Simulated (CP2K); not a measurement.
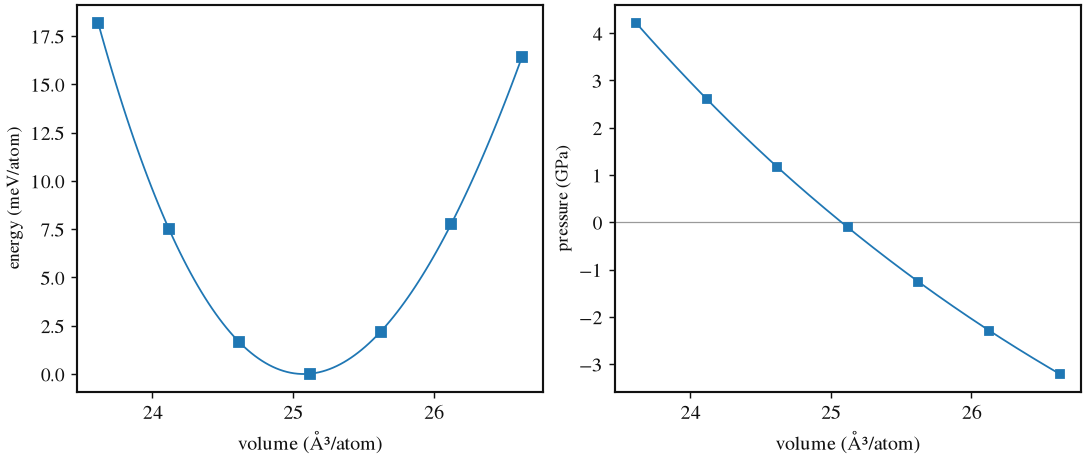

The plot gives the computed energy and pressure against volume for CdS, space group P6_3mc (No. 186).

Cell as given: a = 4.150 Å, b = 4.150 Å, c = 6.737 Å, α = 90.00°, β = 90.00°, γ = 120.00°; 4 atoms.

Calculation (CP2K 2026.2): DFT in Gaussian orbitals with a plane-wave density, no spin polarisation; energies at scaled volumes of the given cell, shape and fractions fixed, counted from the fit's minimum, third-order Birch-Murnaghan fit. Level: PBEsol.

k mesh 7×7×4; occupations Fermi–Dirac; smearing width 0.05 eV; potentials GTH PBE with UZH TZVP basis; density cutoff 6123 eV; program settings ngrids 5, basis sets Cd TZVP-MOLOPT-PBE-GTH-q12, basis sets S TZVP-MOLOPT-PBE-GTH-q6, cutoff ry 450 Ry, rel cutoff ry 60 Ry.

How stiff is the solid, and where is its volume at rest?

A third-order Birch–Murnaghan fit gives V0 = 25.07 Å³/atom, B0 = 61.2 GPa and B′ = 4.6.

What does the pressure do across the range?

It falls from 4.22 GPa at volume 23.61 Å³/atom to −3.21 GPa at 26.63 Å³/atom, and changes sign near 25.08 Å³/atom.

Limits of the calculation: shape and atomic fractions are frozen while scaling, which makes layered, chain and framework solids too stiff.

Time and hardware: the PBEsol equation of state behind this (4 atoms in its input) took 77 s of wall time on 4 threads of Arm Neoverse V2. The host was shared with other jobs, which can slow a run.
